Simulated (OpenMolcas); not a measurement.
# Cr⁵⁺: CASSCF terms and fine-structure levels

Which level of Cr⁵⁺ lies lowest, and where do the others fall? The reference wave functions come first, then spin-orbit coupling.

Program: OpenMolcas 26.06. Level of theory: state-averaged CASSCF, spin-orbit coupling by RASSI with atomic mean-field integrals. These are calculated values, not measurements, unless marked.

4 further runs of the same task are left out: 4 set aside as unsound or not needed.

### 1 What is computed

- Species: Cr⁵⁺ (chromium, Z = 24, 19 electrons)
- Basis: ANO-RCC-VTZP [6s5p3d2f1g], 59 functions
- Scalar Hamiltonian: X2C, point nucleus
- Inactive shells: 1s 2s 2p 3s 3p
- Active space: 1 electron in 5 orbitals (3d)
- Some configurations of this space: 3d
- Orbitals: optimised for each spin and parity, averaged over all roots

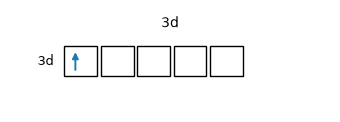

Outer shells as boxes.

Each step is its own input file, run in one work folder so that later steps find the files of earlier ones. Labels, J, g values, rates, χT and fits are worked out afterwards by a script from the matrices that RASSI stores.

### 2 Basis and integrals

Contents of a.inp:

```
&GATEWAY
Coord
1

Cr 0.0 0.0 0.0
Basis=ANO-RCC-VTZP
Group=XYZ
NoMove
AngMom=0.0 0.0 0.0
AMFI
RX2C
&SEWARD
```

Launch:

```console
$ OMP_NUM_THREADS=1 MOLCAS_MEM=2252 MOLCAS_PROJECT=a pymolcas a.inp > a.log
```

The program printed:

```text
Basis set label: CR.ANO-RCC...6S5P3D2F1G.

      Electronic valence basis set:
      ------------------
      Associated Effective Charge  24.000000 au
      Associated Actual Charge     24.000000 au
      Nuclear Model: Point charge

      Shell  nPrim  nBasis  Cartesian Spherical Contaminant
         s      21       6        X
         p      15       5        X
         d      10       3                 X
         f       6       2                 X
         g       4       1                 X
RX2C
                  Relativistic X2C integrals
                  Atomic mean-field integrals
```

### 3 An attempt that fails

Contents of a.inp:

```
&RASSCF
FileOrb=start.orb
Symmetry=2
Spin=2
nActEl=1 0 0
Inactive=3 6
Ras2=5 0
CIRoot=5 5 1
SDav=5
CIMx=300
Iter=95 100
PrWF=0.3
OrbListing=Nothing
MaxOrb=0
Atom
>>> COPY $Project.JobIph JOB001
```

It stopped with:

```text
--- RASSCF ---
Wave function specifications:
      -----------------------------

      Number of closed shell electrons          18
      Number of electrons in active shells       1
      Max number of holes in RAS1 space          0
      Max nr of electrons in RAS3 space          0
      Number of inactive orbitals                9
      Number of active orbitals                  5
      Number of secondary orbitals              45
      Spin quantum number                      0.5
      State symmetry                             2
Orbital specifications:
      -----------------------

      Symmetry species                           1   2
                                                ag  au
      Frozen orbitals                            0   0
      Inactive orbitals                          3   6
      Active orbitals                            5   0
      RAS1 orbitals                              0   0
      RAS2 orbitals                              5   0
      RAS3 orbitals                              0   0
      Secondary orbitals                        22  23
      Deleted orbitals                           0   0
      Number of basis functions                 30  29
      Number of CSFs                             0
      Number of root(s) required                 5
 ************ ERROR ***********
  You can't ask for more roots
  than there are configurations
 ******************************
--- Stop Module: rasscf at  /rc=_RC_INPUT_ERROR_ ---
.####################.
.# User input error #.
.####################.
```

What is wrong: The state symmetry names the wrong parity for these configurations. The step is run again with the setting put right.

### 4 Reference wave functions, doublets of even parity, 5 roots

Contents of a.inp:

```
&RASSCF
FileOrb=start.orb
Symmetry=1
Spin=2
nActEl=1 0 0
Inactive=3 6
Ras2=5 0
CIRoot=5 5 1
SDav=5
CIMx=300
Iter=120 100
PrWF=0.3
OrbListing=Nothing
MaxOrb=0
Atom
>>> COPY $Project.JobIph JOB001
```

Launch:

```console
$ OMP_NUM_THREADS=1 MOLCAS_MEM=2252 MOLCAS_PROJECT=a pymolcas a.inp > a.log
```

start.orb holds the contracted functions of the basis, ordered by shell, or the orbitals of the step before.

The program printed, cut to the lines that bear on the results:

```text
[...]
      Number of active orbitals                  5
[...]
      Spin quantum number                      0.5
[...]
      Active orbitals                            5   0
[...]
      Number of CSFs                             5
      Number of root(s) required                 5
[...]
      Convergence after  7 iterations
[...]
      Natural orbitals and occupation numbers for root  1
      sym 1:  -0.000000   1.000000   0.000000   0.000000   0.000000
      Natural orbitals and occupation numbers for root  2
      sym 1:   1.000000   0.000000   0.000000   0.000000   0.000000
      Natural orbitals and occupation numbers for root  3
      sym 1:   0.000000  -0.000000   1.000000   0.000000   0.000000
::    RASSCF root number  1 Total energy:  -1043.48758481
::    RASSCF root number  2 Total energy:  -1043.48758481
::    RASSCF root number  3 Total energy:  -1043.48758481
::    RASSCF root number  4 Total energy:  -1043.48758481
::    RASSCF root number  5 Total energy:  -1043.48758481
```

### 5 State interaction with spin-orbit coupling

Contents of a.inp:

```
&RASSI
NrOfJobIphs=1 5
1 2 3 4 5
IphNames
JOB001
EJob
SpinOrbit
DIPRint=1.0
SOCoupling=1000.0
Subsets=2
MEES
Property=10
'ANGMOM' 1 'ANGMOM' 2 'ANGMOM' 3 'MLTPL  1' 1 'MLTPL  1' 2 'MLTPL  1' 3
'AMFI' 1 'AMFI' 2 'AMFI' 3 'MLTPL  2' 6
SOProperty=3
'ANGMOM' 1 'ANGMOM' 2 'ANGMOM' 3
```

The program printed, cut to the lines that bear on the results:

```text
SPIN-FREE ENERGIES:
  (Shifted by EMIN (a.u.) =      -1043.4875848136)
 SF State       Relative EMIN(au)   Rel lowest level(eV)    D:o, cm**(-1)      L_eff
     1             0.0000000000        0.0000000000              0.0000         2.0
     2             0.0000000000        0.0000000000              0.0000         2.0
     3             0.0000000000        0.0000000000              0.0000         2.0
     4             0.0000000000        0.0000000000              0.0000         2.0
     5             0.0000000000        0.0000000000              0.0000         2.0
     Dipole printing threshold changed to   1.00000000E+00
Eigenvalues of complex Hamiltonian:
   -----------------------------------
  (Shifted by EMIN (a.u.) =      -1043.4875848136)
 SO State       Relative EMIN(au)   Rel lowest level(eV)    D:o, cm**(-1)     J-value
     1            -0.0025230204        0.0000000000              0.0000         1.3
     2            -0.0025230204        0.0000000000              0.0000         1.2
     3            -0.0025230204        0.0000000000              0.0000         1.1
     4            -0.0025230204        0.0000000000              0.0000         1.0
     5             0.0016820136        0.1144248062            922.8983         2.3
     6             0.0016820136        0.1144248062            922.8983         2.1
     7             0.0016820136        0.1144248062            922.8983         2.3
     8             0.0016820136        0.1144248062            922.8983         1.4
     9             0.0016820136        0.1144248062            922.8983         1.3
    10             0.0016820136        0.1144248062            922.8983         2.2
Weights of the five most important spin-orbit-free states for each spin-orbit state.
[...]
```

These steps: 1.1 s of run time, 1 thread, shared host.

Spin-free terms, from the roots grouped by L:

| configuration | term | E (cm-1) |
| --- | --- | --- |
| 3d | 2D | 0.0 |

Fine-structure levels, from the RASSI matrices grouped by J:

```csv
Configuration,Term,J,E (cm-1),g,Leading %
3d,2D,3/2,0.0,0.800,100
3d,2D,5/2,923,1.200,100
```

### 6 Summary of results

| quantity | value |
| --- | --- |
| method | CASSCF |
| lowest level | 3d 2D 3/2, 100 % of that term, g = 0.800 |
| ground level listed by NIST | 2D3/2 |
| first excited level | 3d 2D 5/2 at 923 cm-1 |
| spin-orbit lowering of the lowest level | 554 cm-1 |

**Reading.** The multiplet 2D is regular. Only the configurations of the active space and the roots asked for are present. Levels of other configurations are missing from the list.
